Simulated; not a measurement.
**BeZn2Se3: a trial structure relaxed**

Aim: relax a trial structure of BeZn2Se3 and see where it ends.

Method: DFT PBE, scalar-relativistic, plane waves, PAW.

## Step 1: The system as given

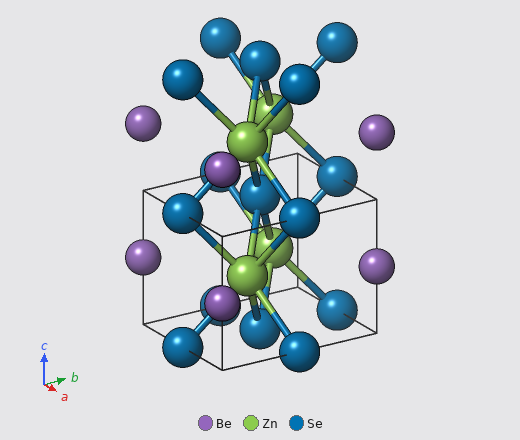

The starting structure, seen slightly off an axis (beryllium purple, zinc green, selenium blue). 1×1×2 cells are drawn. Atoms on the faces are drawn again on the opposite ones.

Coordinates:

```cif
data_structure
_symmetry_space_group_name_H-M 'P6/mmm'
_symmetry_Int_Tables_number 191
_cell_length_a 6.1487
_cell_length_b 6.1487
_cell_length_c 3.5379
_cell_angle_alpha 90.000
_cell_angle_beta 90.000
_cell_angle_gamma 120.000
_cell_volume 115.84
loop_
_atom_site_label
_atom_site_type_symbol
_atom_site_symmetry_multiplicity
_atom_site_Wyckoff_symbol
_atom_site_fract_x
_atom_site_fract_y
_atom_site_fract_z
_atom_site_occupancy
Be1 Be 1 b 0.00000 0.00000 0.50000 1
Zn1 Zn 2 d 0.33333 0.66667 0.50000 1
Se1 Se 3 f 0.00000 0.50000 0.00000 1
```

Recipe of the guess: species swapped into a database cell of SmB2Ir3 (P6/mmm, No. 191), with Be on the Sm sites, Zn on the B sites and Se on the Ir sites. The dimensions are guesses.

## Step 2: The guess as it stands, on a coarse mesh

The input, input.yaml:

```yaml
crystal:
  lattice:
    - [6.14874841, 0.0, 0.0]
    - [-3.07437421, 5.32497233, 0.0]
    - [0.0, 0.0, 3.53787734]
  atoms:
    - { symbol: Be, position: [0.0, 0.0, 0.5] }
    - { symbol: Zn, position: [0.33333333, 0.66666667, 0.5] }
    - { symbol: Zn, position: [0.66666667, 0.33333333, 0.5] }
    - { symbol: Se, position: [0.0, 0.5, 0.0] }
    - { symbol: Se, position: [0.5, 0.0, 0.0] }
    - { symbol: Se, position: [0.5, 0.5, 0.0] }
basis:
  ecutwfc: 420
kpoints:
  mp_grid: { grid: [3, 3, 6] }
hamiltonian:
  xc: pbe
scf:
  occupations: { method: gaussian, width: 0.1 }
  lower_state_search: "off"
output:
  forces: true
  stress: true
  eigenvalues: true
```

Command:

```sh
dft run input.yaml --threads 1 --pin off --max-ram 2560MiB --backend cpu --events-out ev --progress --plain --runs-dir out
```

The session goes on with these runs: coarse relaxation; final relaxation.

Before running it: what results should come out? Wanted: conventional cell; volume; energy over the elements; gap on the mesh.

The runs gave:

```
                              quantity                                                                       value
symmetry at the end (tolerance 0.05 Å)                                                space group P6/mmm (No. 191)
                     conventional cell  a = 6.714 Å, b = 6.714 Å, c = 3.548 Å, α = 90.00°, β = 90.00°, γ = 120.00°
                                volume                                                               23.08 Å³/atom
              energy over the elements                                                               +0.55 eV/atom
                       gap on the mesh                                                                none (metal)
```

What this shows: The space group P6/mmm (No. 191) is kept, and the volume per atom grows by 19.6 % from the first guess. With a positive formation energy it can't be a ground state. No finished test with a distortion of lower symmetry is shown, so the end may be a saddle point. The final runs have no spin polarisation, so no magnetic state was tried and one may lie lower.

Wall time of the runs with 6 atoms in the input, where recorded: PBE single point, 4.3 s; PBE cell relaxation (2 runs), 24 s to 2.4 min each. They ran on one thread of Intel Xeon at 2.7 GHz. The times give a sense of scale, and aren't a controlled comparison. The hosts were shared, and the program was a development build.
